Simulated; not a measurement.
# Relaxation around Sc on the Si site in SiO₂

Sc on the Si site in SiO₂, a crystal with space group P3₁21: charge state −2, in a supercell of 72 atoms whose total spin moment was set to 1 μB. The atoms were relaxed with r²SCAN.

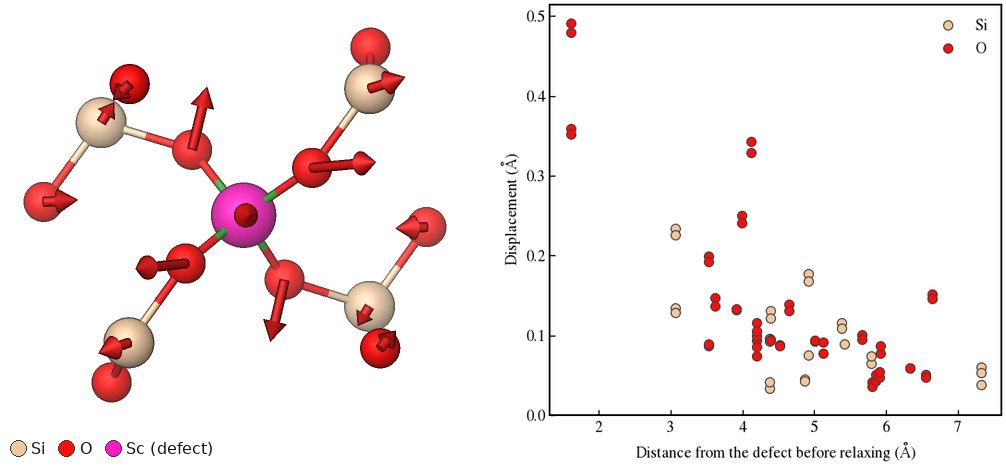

Left: the surroundings of the defect before relaxing, with arrows 3 times as long as the displacements. Right: how far each other atom moves.

The nearest neighbours of the Sc atom are four O. Their distance from it grows from 1.61 to 1.94 Å on average. Sc itself leaves the site's centre by 0.21 Å. The largest displacement of another atom is 0.49 Å; beyond 4.9 Å, half the shortest distance between a defect and its periodic image, no atom moves by more than 0.17 Å.

Run time: 8.9 min on 4 threads of Arm Neoverse V1, shared host (relaxation of atoms, r2SCAN, spin-polarised, ScSi23O48, 72 atoms, charge -2, k-mesh 1×1×1, cutoff 500 eV).
